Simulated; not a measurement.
**Run report: B4HN4, single-point calculation**

- system: B4HN4 (slab, 9 atoms in the cell)
- method: DFT, PBE, dispersion d3bj, plane waves, PAW, spin-polarised

The structure derives from an entry of the Crystallography Open Database.

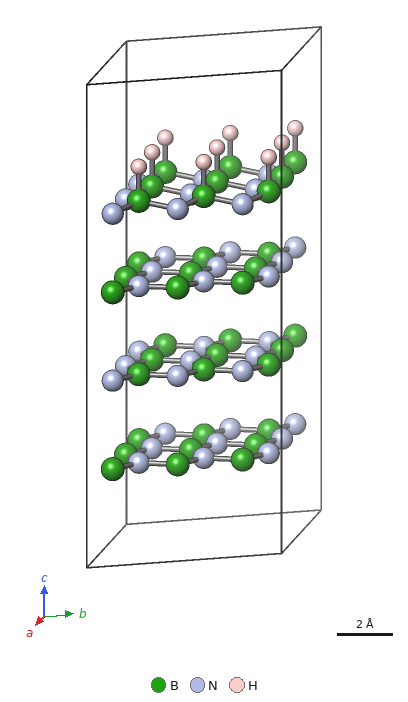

Fig. 1: The input geometry (ball-and-stick view of the 3 × 3 repeat of the cell, with the vacuum cut short, seen slightly off an axis). An atom can appear more than once, as a periodic image. Near neighbours in the periodic cell (some may lie outside the picture): B has 3 N at 1.45 Å; N has 3 B at 1.45 to 1.47 Å; B has 1 H at 1.27 Å and 3 N at 1.47 Å; H has 1 B at 1.27 Å.

### Summary

| quantity | value |
| --- | --- |
| outcome | converged |
| electrons treated | 33 |
| free energy | −2184.3374 eV |
| Fermi energy | −0.374 eV |
| gap on the k-point mesh | none (metallic) |
| net moment of the cell | 0.72 μB |
| integrated absolute moment | 0.75 μB |
| largest force (length of the vector) | 0.441 eV/Å |
| hardware | 2 threads of Arm Neoverse V1, 24 GiB of memory available, shared host |
| wall time | 27 s (CPU time 53 s) |
| peak memory | 0.48 GiB |

### Remarks

Settings chosen away from the usual ones: crystal.symmetry set to {"detect": false}; kpoints.mp_grid.grid set to [8, 8, 1] (from [12, 12, 1]). These settings are looser than, or depart from, a standard set-up, so the numbers are not reference values for this system. The program warns: the state was not tested for a lower one.

### Input file
```yaml
crystal:
  lattice:
    - [2.5064381127, 0.0, 0.0]
    - [-1.2532190563, 2.1706390786, 0.0]
    - [0.0, 0.0, 28.925271178]
  atoms:
    - { symbol: B, position: [0.6666666667, 0.3333333333, 0.2938606849] }
    - { symbol: "N", position: [0.3333333333, 0.6666666667, 0.2938606849] }
    - { symbol: B, position: [0.3333333333, 0.6666666667, 0.4082389981] }
    - { symbol: "N", position: [0.6666666667, 0.3333333333, 0.4082389981] }
    - { symbol: B, position: [0.6666666667, 0.3333333333, 0.5224699675] }
    - { symbol: "N", position: [0.3333333333, 0.6666666667, 0.5222058998] }
    - { symbol: B, position: [0.3333333333, 0.6666666667, 0.6323790355] }
    - { symbol: "N", position: [0.6666666667, 0.3333333333, 0.6240099792] }
    - { symbol: H, position: [0.3333333333, 0.6666666667, 0.6764222228], spin: 1.0 }
  symmetry: { detect: false }
basis:
  ecutwfc: 420
kpoints:
  mp_grid: { grid: [8, 8, 1] }
hamiltonian:
  xc: pbe
  dispersion: d3bj
scf:
  occupations: { method: gaussian, width: 0.05 }
output:
  forces: true
  eigenvalues: true
magnetization:
  spin_polarized: true
efield:
  axis: 3
  dipole_correction: true
  ramp_width: 0.04
```

Run as:
```bash
dft run input.yaml --threads 2 --pin off --max-ram 5120MiB --backend cpu --events-out ev --progress --plain --runs-dir out
```

### Output
```
Engine: dft, aarch64-unknown-linux-gnu
Pseudopotentials: kind: paw
Pseudopotential: B, paw, valence charge 3, recommended cutoff 420 eV (normal), B.paw
Pseudopotential: N, paw, valence charge 5, recommended cutoff 420 eV (normal), N.paw
Pseudopotential: H, paw, valence charge 1, recommended cutoff 420 eV (normal), H.paw
Functional definition: PBE
  parameter kappa = 0.804
  parameter beta = 0.06672455060314922
  exchange = pbe_x(kappa = kappa, mu = beta*pi^2/3)
  correlation = pbe_c(beta = beta)
Crystal: 9 atoms, lattice volume = 157.370 Å³
Basis set: ecut = 420 eV, 3091 PW (Γ), exchange–correlation on 36×36×400 points (8 copies of the dense FFT grid, shifted against one another)
Bands: 26, of which v1, the nominal top of the filled ones, is band 17 counted from 1 (16 counted from 0)
Symmetry: 1 space group operations
k-points: 34 of 64 (time reversal used)
Non-local potential: B, projectors of the file, l = 0: 2, l = 1: 2, l = 2: 1
Non-local potential: N, projectors of the file, l = 0: 2, l = 1: 2, l = 2: 1
Non-local potential: H, projectors of the file, l = 0: 2, l = 1: 1
PAW form: soft (Blöchl's): semilocal exchange-correlation on the pseudo side does not see the compensation charge
PAW one-centre angular grid: B, 110 points (default); XC on 64 Gauss nodes
PAW one-centre angular grid: N, 110 points (default); XC on 64 Gauss nodes
PAW one-centre angular grid: H, 110 points (default); XC on 64 Gauss nodes
Starting moments: Σ|m| = 1 μB on 1 of 9 sites
Initial wavefunctions: pseudopotential atomic-orbital guess
Functional: x = pbe(κ = 0.804, μ = 0.2195149727645171), c = pbe(β = 0.06672455060314922)
SCF iter   1: F=—  HF=-2190.691073 eV  |F-HF|=—  |Δ(HF+E_count)|=         —  Δρ=5.87e-2 (↑5.87e-2 ↓5.29e-2)  dr2=2.01e1  dr2_m=1.58e-1  M=0.960 μB ∫|m|=0.962 μB  β_m=0.30  ethr=3.10e-3  p=-0.000 e·Å  D=-4.28e-8 V/Å  ΔV_dip=0.00 eV  dr2_dipole=9.93e-2  V_vac-E_F(+/−)=9.63/9.63 eV  ⟨swp⟩=8.6  Hψ=10914  notcnv=0  defer=16
efield: sawtooth ramp at fractional position 0.9651 (placed from the atoms, in the widest stretch of the axis that holds none; the zero of the levels goes with the place), width 0.0400; the density the first Hamiltonian is built on has a dipole p = -0.000 e·Å; the dipole correction subtracts the counter field D = -4.28e-8 V/Å, which shifts the + side's vacuum level by +0.00 eV against the − side's; the planar-averaged density in the ramp window peaks in size at 1.7e-6 e/Å³
preconditioner: auto → Resta (q_TF=auto, 2.103 Å⁻¹)  ε∞=2.0  [insulator: Δε(μ)=0.066 eV  Ē_g=17.316 eV  σ=0.050 eV  W_gap=0.65  n_scr=18 (ndim 8)  ℏωp=17.0 eV  f_vac=0.503  D(μ)=1.72/eV (n_scr^D=12)  ε∞_Penn≈2.0  vacuum switching on, ρ_ref=2.2e-2 e/Å³]
spin=Collinear: Resta preconditioning applied to the charge; magnetization (m = ρ↑ − ρ↓) channel mixes plain (no charge-response kernel on spin).
SCF iter   2: F=—  HF=-2185.650196 eV  |F-HF|=—  |Δ(HF+E_count)|=    5.04e0  Δρ=3.05e-2 (↑2.87e-2 ↓3.05e-2)  dr2=4.63e0  dr2_m=1.64e-1  M=0.847 μB ∫|m|=0.855 μB  β_m=0.30  ethr=3.10e-3  p=0.067 e·Å  D=7.65e-2 V/Å  ΔV_dip=-2.21 eV  dr2_dipole=5.80e-2  V_vac-E_F(+/−)=6.78/8.99 eV  ⟨swp⟩=3.5  Hψ=4103  notcnv=0  defer=322  κ⁻¹=1.0e0(r=1)
SCF iter   3: F=—  HF=-2184.508228 eV  |F-HF|=—  |Δ(HF+E_count)|=    1.14e0  Δρ=1.89e-2 (↑1.57e-2 ↓1.89e-2)  dr2=1.11e0  dr2_m=9.54e-2  M=0.810 μB ∫|m|=0.818 μB  β_m=0.30  ethr=3.10e-3  p=-0.006 e·Å  D=-6.33e-3 V/Å  ΔV_dip=0.18 eV  dr2_dipole=4.06e-3  V_vac-E_F(+/−)=5.99/5.81 eV  ⟨swp⟩=3.4  Hψ=3902  notcnv=0  defer=291  κ⁻¹=1.1e-1(r=2)
SCF iter   4: F=—  HF=-2184.282472 eV  |F-HF|=—  |Δ(HF+E_count)|=   2.26e-1  Δρ=1.14e-2 (↑8.71e-3 ↓1.14e-2)  dr2=2.26e-1  dr2_m=5.98e-2  M=0.806 μB ∫|m|=0.815 μB  β_m=0.30  ethr=3.10e-3  p=0.005 e·Å  D=5.74e-3 V/Å  ΔV_dip=-0.17 eV  dr2_dipole=3.35e-4  V_vac-E_F(+/−)=5.47/5.64 eV  ⟨swp⟩=3.8  Hψ=3559  notcnv=0  defer=291  κ⁻¹=1.7e-2(r=3)
SCF iter   5: F=—  HF=-2184.276955 eV  |F-HF|=—  |Δ(HF+E_count)|=   5.52e-3  Δρ=5.65e-3 (↑5.04e-3 ↓5.65e-3)  dr2=1.23e-2  dr2_m=3.65e-2  M=0.799 μB ∫|m|=0.809 μB  β_m=0.30  ethr=6.85e-4  p=0.013 e·Å  D=1.51e-2 V/Å  ΔV_dip=-0.44 eV  dr2_dipole=1.01e-4  V_vac-E_F(+/−)=5.26/5.69 eV  ⟨swp⟩=4.1  Hψ=3139  notcnv=0  defer=291  κ⁻¹=6.8e-4(r=4)
SCF iter   6: F=—  HF=-2184.301762 eV  |F-HF|=—  |Δ(HF+E_count)|=   2.48e-2  Δρ=4.45e-3 (↑3.85e-3 ↓4.45e-3)  dr2=3.42e-3  dr2_m=2.40e-2  M=0.792 μB ∫|m|=0.805 μB  β_m=0.30  ethr=3.72e-5  p=0.010 e·Å  D=1.12e-2 V/Å  ΔV_dip=-0.32 eV  dr2_dipole=1.95e-4  V_vac-E_F(+/−)=5.27/5.59 eV  ⟨swp⟩=3.1  Hψ=3350  notcnv=0  defer=243  κ⁻¹=5.8e-5(r=5)
SCF iter   7: F=—  HF=-2184.315921 eV  |F-HF|=—  |Δ(HF+E_count)|=   1.42e-2  Δρ=3.17e-3 (↑3.17e-3 ↓3.17e-3)  dr2=3.69e-4  dr2_m=1.44e-2  M=0.783 μB ∫|m|=0.799 μB  β_m=0.30  ethr=1.04e-5  p=0.004 e·Å  D=4.81e-3 V/Å  ΔV_dip=-0.14 eV  dr2_dipole=4.29e-7  V_vac-E_F(+/−)=5.38/5.52 eV  ⟨swp⟩=2.9  Hψ=3064  notcnv=0  defer=243  κ⁻¹=3.6e-5(r=6)
SCF iter   8: F=—  HF=-2184.324149 eV  |F-HF|=—  |Δ(HF+E_count)|=   8.23e-3  Δρ=2.62e-3 (↑2.45e-3 ↓2.62e-3)  dr2=2.56e-4  dr2_m=9.21e-3  M=0.779 μB ∫|m|=0.797 μB  β_m=1.20  ethr=1.12e-6  p=0.003 e·Å  D=3.72e-3 V/Å  ΔV_dip=-0.11 eV  dr2_dipole=7.44e-6  V_vac-E_F(+/−)=5.39/5.50 eV  ⟨swp⟩=2.7  Hψ=2708  notcnv=0  defer=243
Mixer restart at iter 8: flushing history
spin-set hold released at iteration 8 (site moments contracting): the magnetisation degrees of freedom join the quasi-Newton model from the next iteration; the mixer history was flushed
SCF iter   9: F=—  HF=-2184.336218 eV  |F-HF|=—  |Δ(HF+E_count)|=   1.21e-2  Δρ=1.00e-3 (↑2.76e-4 ↓1.00e-3)  dr2=4.28e-3  dr2_m=3.33e-4  M=0.768 μB ∫|m|=0.793 μB  β_m=1.20  ethr=7.75e-7  p=0.003 e·Å  D=3.08e-3 V/Å  ΔV_dip=-0.09 eV  dr2_dipole=3.78e-4  V_vac-E_F(+/−)=5.39/5.48 eV  ⟨swp⟩=3.3  Hψ=4056  notcnv=0  defer=243  κ⁻¹=1.0e0(r=1)
density mixer auto → broyden: no gap read (density of states about μ 0.47 of a free-electron gas's, 18 screened modes)
SCF iter  10: F=—  HF=-2184.336228 eV  |F-HF|=—  |Δ(HF+E_count)|=   1.03e-5  Δρ=4.00e-4 (↑3.42e-4 ↓4.00e-4)  dr2=8.75e-4  dr2_m=3.67e-5  M=0.761 μB ∫|m|=0.787 μB  β_m=1.20  ethr=7.75e-7  p=-0.000 e·Å  D=-4.03e-4 V/Å  ΔV_dip=0.01 eV  dr2_dipole=4.61e-5  V_vac-E_F(+/−)=5.44/5.43 eV  ⟨swp⟩=2.7  Hψ=3037  notcnv=0  defer=243  κ⁻¹=1.8e-1(r=2)
SCF iter  11: F=—  HF=-2184.336868 eV  |F-HF|=—  |Δ(HF+E_count)|=   6.39e-4  Δρ=2.76e-4 (↑2.76e-4 ↓2.61e-4)  dr2=1.17e-4  dr2_m=5.60e-5  M=0.745 μB ∫|m|=0.772 μB  β_m=1.20  ethr=7.75e-7  p=-0.002 e·Å  D=-1.86e-3 V/Å  ΔV_dip=0.05 eV  dr2_dipole=1.09e-6  V_vac-E_F(+/−)=5.46/5.40 eV  ⟨swp⟩=2.2  Hψ=2931  notcnv=0  defer=237  κ⁻¹=2.5e-3(r=3)
SCF iter  12: F=—  HF=-2184.337313 eV  |F-HF|=—  |Δ(HF+E_count)|=   4.46e-4  Δρ=1.56e-4 (↑1.56e-4 ↓1.26e-4)  dr2=3.41e-5  dr2_m=1.68e-5  M=0.727 μB ∫|m|=0.753 μB  β_m=1.20  ethr=3.54e-7  p=-0.001 e·Å  D=-1.01e-3 V/Å  ΔV_dip=0.03 eV  dr2_dipole=1.40e-8  V_vac-E_F(+/−)=5.43/5.40 eV  ⟨swp⟩=2.0  Hψ=2634  notcnv=0  defer=237  κ⁻¹=1.1e-3(r=4)
SCF iter  13: F=—  HF=-2184.337362 eV  |F-HF|=—  |Δ(HF+E_count)|=   4.88e-5  Δρ=1.05e-4 (↑9.00e-5 ↓1.05e-4)  dr2=3.91e-6  dr2_m=1.26e-5  M=0.721 μB ∫|m|=0.746 μB  β_m=1.20  ethr=1.03e-7  p=-0.001 e·Å  D=-6.97e-4 V/Å  ΔV_dip=0.02 eV  dr2_dipole=1.34e-7  V_vac-E_F(+/−)=5.40/5.38 eV  ⟨swp⟩=2.9  Hψ=2797  notcnv=0  defer=246  κ⁻¹=2.4e-4(r=5)
SCF iter  14: F=—  HF=-2184.337398 eV  |F-HF|=—  |Δ(HF+E_count)|=   3.57e-5  Δρ=3.26e-5 (↑2.53e-5 ↓3.26e-5)  dr2=2.92e-6  dr2_m=1.45e-7  M=0.722 μB ∫|m|=0.747 μB  β_m=1.20  ethr=1.18e-8  p=-0.001 e·Å  D=-8.18e-4 V/Å  ΔV_dip=0.02 eV  dr2_dipole=7.46e-11  V_vac-E_F(+/−)=5.41/5.39 eV  ⟨swp⟩=2.2  Hψ=2684  notcnv=0  defer=246  κ⁻¹=1.7e-4(r=6)
SCF iter  15: F=—  HF=-2184.337415 eV  |F-HF|=—  |Δ(HF+E_count)|=   1.72e-5  Δρ=1.74e-5 (↑1.74e-5 ↓1.37e-5)  dr2=3.37e-7  dr2_m=2.36e-7  M=0.722 μB ∫|m|=0.748 μB  β_m=1.20  ethr=8.85e-9  p=-0.001 e·Å  D=-8.06e-4 V/Å  ΔV_dip=0.02 eV  dr2_dipole=4.68e-9  V_vac-E_F(+/−)=5.41/5.39 eV  ⟨swp⟩=2.0  Hψ=2558  notcnv=0  defer=246  κ⁻¹=1.9e-5(r=7)
SCF iter  16: F=—  HF=-2184.337416 eV  |F-HF|=—  |Δ(HF+E_count)|=   1.19e-6  Δρ=9.67e-6 (↑9.67e-6 ↓7.83e-6)  dr2=8.82e-8  dr2_m=8.39e-8  M=0.722 μB ∫|m|=0.748 μB  β_m=1.20  ethr=3.03e-10  p=-0.001 e·Å  D=-7.90e-4 V/Å  ΔV_dip=0.02 eV  dr2_dipole=1.52e-9  V_vac-E_F(+/−)=5.41/5.38 eV  ⟨swp⟩=16.4  Hψ=12504  notcnv=0  κ⁻¹=5.8e-6(r=8)
SCF iter  17: F=—  HF=-2184.337417 eV  |F-HF|=—  |Δ(HF+E_count)|=   2.86e-7  Δρ=2.60e-6 (↑2.60e-6 ↓1.98e-6)  dr2=6.20e-9  dr2_m=5.68e-9  M=0.722 μB ∫|m|=0.747 μB  β_m=1.20  ethr=2.67e-10  p=-0.001 e·Å  D=-7.78e-4 V/Å  ΔV_dip=0.02 eV  dr2_dipole=1.68e-11  V_vac-E_F(+/−)=5.41/5.38 eV  ⟨swp⟩=6.4  Hψ=7095  notcnv=0  κ⁻¹=2.6e-6(r=8)
SCF iter  18: F=-2184.337417 eV  HF=-2184.337417 eV  |F-HF|=5.47e-9  |Δ(HF+E_count)|=   9.63e-9  Δρ=8.21e-7 (↑7.54e-7 ↓8.21e-7)  dr2=1.24e-9  dr2_m=3.41e-10  M=0.722 μB ∫|m|=0.747 μB  ethr=1.88e-11  p=-0.001 e·Å  D=-7.75e-4 V/Å  ΔV_dip=0.02 eV  dr2_dipole=5.93e-12  V_vac-E_F(+/−)=5.41/5.38 eV  ⟨swp⟩=5.6  Hψ=6064  notcnv=0
SCF 1 converged in 18 iterations: F = -2184.337417 eV  dr2 = 1.24e-9
  greatest PAW one-centre occupation: 0.813 electrons in one spin orbital (limit 2), on the N atom at site 7 (counted from 0), in its partial waves of l = 0
```

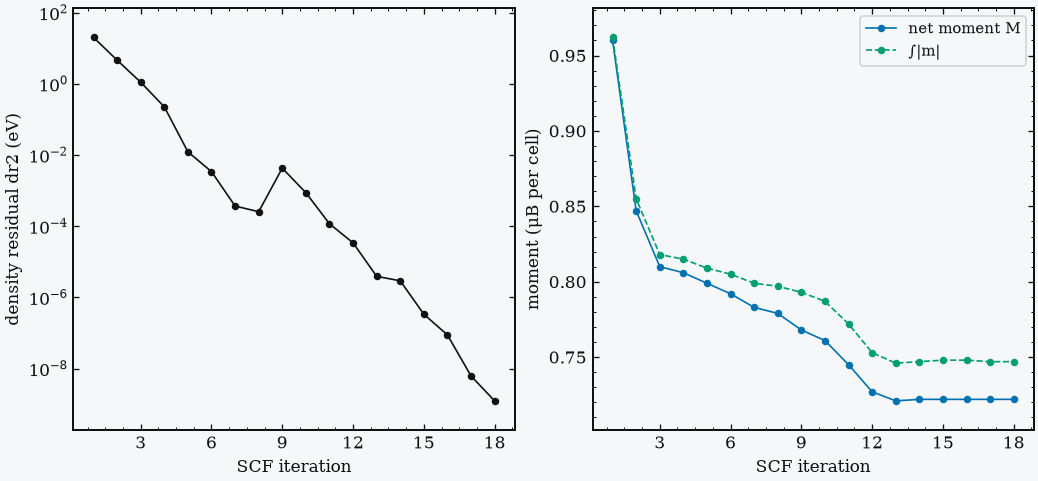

Fig. 2: Convergence of the self-consistent field: density residual dr2 and magnetic moment against the SCF iteration. The residual comes down, with one marked jump up, by a factor of about 15, at step 9. The net moment goes from 1.0 to 0.7 μB per cell.

```
this state was not tested for a lower state beside it, because the mixer in use, unlike msr1, does not test its closes by its own steps (another_mixer; see scf.mixing.algorithm and scf.lower_state_search)
SCF converged after 18 iterations
Magnetization: 0.7219 μB (16.8610 up, 16.1390 down)
Absolute magnetization: 0.7477 μB (∫|ρ↑−ρ↓|, with the PAW one-centre terms)
Spin contamination: 0.0027 ħ² per cell (⟨S²⟩ above its minimum at these occupations)
Per-site moments (μB) at R_I (Å): [(1.0777437193942091e-7, 0.5969257465553074), (2.954700077591765e-6, 0.5969257465553074), (3.8827938016440333e-7, 0.5969257465553074), (0.00011244667941818541, 0.5969257465553074), (-0.0005344151695685578, 0.5969340618954319), (0.007914352504919998, 0.5969340618954319), (-0.004424054463153517, 0.5255089686808281), (0.25120990668831567, 0.6052204047181657), (0.12708694779511895, 0.5255089686808281)]
Free energy (F): -2184.337417 eV
Harris-Foulkes:  -2184.337417 eV  (|F-HF|=5.47e-9)
Internal energy: -2184.333701 eV  (E = F + TS)
E sigma→0 (E₀):  -2184.335559 eV
Entropy (-TS):   -0.003716 eV (-0.413 meV/atom)
Fermi energy:    -0.374448 eV
Dipole field:    D = -0.000779 V/Å  (p = -0.000678 e·Å, saw-weighted, corrected)
Work function:   Φ+ = 5.4067 eV   Φ− = 5.3841 eV
Levels:          The Fermi level and band energies are counted from a zero that moves with the ramp; work functions are not
--- Per-component energies (eV) ---
  E_band       = -262.933323
  E_kinetic    = 749.108252
  E_local      = -28159.742097  (includes V_loc(G=0)·N_el)
  E_nonlocal   = 232.993311
  E_hartree    = 13738.050467
  E_xc         = -378.094993
  E_vxc        = -469.596662  (∫ρ·V_xc dr)
  E_paw        = -827.591852  (= ΣΔE_a)
  E_vpaw       = -91.784861  (= ΣTr[D̂ρ^β])
  E_aug_tail   = -0.000788  (compensation charges beyond the density's cutoff)
  E_efield     = 0.000000  (sawtooth field / dipole correction)
  E_vefield    = -0.011738  (∫n·V_field dr)
  E_ewald      = 12462.022745
  E_disp       = -1.078746  (pairwise vdW)
  E_smearing   = -0.003716  (= −TS)
  E_closure    = -0.000000  (closes the sum)
  Σ components = -2184.337417   (vs F -2184.337417, Δ=0.00e0)
--- Forces (eV/Å), atoms counted from 1 ---
  atom   1  B     -0.00000001     0.00001278     0.02121653
  atom   2  N      0.00000001    -0.00001280    -0.02844098
  atom   3  B      0.00000001    -0.00001256     0.00408079
  atom   4  N     -0.00000001     0.00001261     0.00018731
  atom   5  B     -0.00000001     0.00001272    -0.04388921
  atom   6  N      0.00000001    -0.00001275    -0.02198192
  atom   7  B      0.00000001    -0.00000926    -0.07510257
  atom   8  N      0.00000000     0.00000967    -0.29708104
  atom   9  H     -0.00000000    -0.00000041     0.44100350
  max |Σ_I F_I| component: 7.59e-6 eV/Å
--- Band table (eV; the first three rows and the last of 68) ---
  k-point 0 ↑: bands = ["-19.3115", "-18.6058", "-18.4994", "-18.3861", "-8.8563", "-6.7835", "-6.0669", "-5.2793", "-2.4799", "-2.4799", "-2.2209", "-2.2209", "-2.1779", "-2.1779", "-2.1565", "-2.1565", "-1.1998", "4.1521", "4.4735", "5.2333", "5.4401", "6.1795", "6.8037", "7.7510", "8.3040", "9.5574"]
  k-point 1 ↑: bands = ["-19.0047", "-18.3043", "-18.2015", "-18.0916", "-8.4722", "-6.3750", "-5.6792", "-4.9081", "-3.7877", "-3.4104", "-3.3627", "-3.3429", "-3.0026", "-2.7636", "-2.7218", "-2.6969", "-0.8349", "4.6555", "4.9189", "5.7157", "5.9261", "6.6081", "7.2671", "8.0099", "8.6948", "9.2983"]
  k-point 2 ↑: bands = ["-18.1272", "-17.4419", "-17.3505", "-17.2514", "-7.4574", "-6.3956", "-5.9828", "-5.9458", "-5.9098", "-5.1529", "-4.4896", "-4.0429", "-3.8354", "-3.7951", "-3.7929", "-3.7658", "-0.4035", "6.0110", "6.0382", "6.8693", "7.1939", "7.5659", "7.8089", "8.1093", "8.3737", "8.9113"]
  k-point 33 ↓: bands = ["-15.5866", "-15.4519", "-15.4179", "-15.3845", "-10.2081", "-9.7684", "-9.7263", "-9.6914", "-5.0312", "-4.9789", "-4.9461", "-4.9350", "-3.5299", "-2.1313", "-1.7386", "-1.3982", "-0.4389", "3.5472", "3.9743", "4.5298", "7.1389", "8.7915", "8.9797", "9.0625", "10.1245", "10.4473"]
```
